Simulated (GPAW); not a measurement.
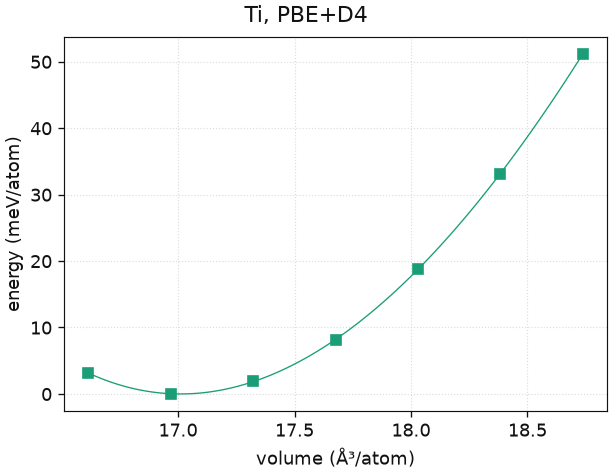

Plotted: energy against volume for Ti, space group Im-3m (No. 229).

Cell as given: a = 2.842 Å, b = 2.842 Å, c = 2.842 Å, α = 109.47°, β = 109.47°, γ = 109.47°; 1 atom.

Method: PAW DFT in plane waves, on a grid or in atomic orbitals, no spin polarisation; energies at scaled volumes of the given cell, shape and fractions fixed, counted from the fit's minimum, third-order Birch-Murnaghan fit (GPAW 26.7.0). Level: PBE with D4.

- k mesh: 11×11×11
- occupations: Fermi–Dirac
- smearing width: 0.05 eV
- potentials: GPAW PAW data sets (gpaw data 1.2.1)
- wave cutoff: 600 eV
- program settings: basis pw

Question: Give the fitted equation-of-state parameters.

Answer: A third-order Birch–Murnaghan fit gives V0 = 17.01 Å³/atom, B0 = 106 GPa.

Timing: the PBE+D4 equation of state behind this took 70 s of wall time on one thread of Arm Neoverse V1. The host was shared with other jobs.
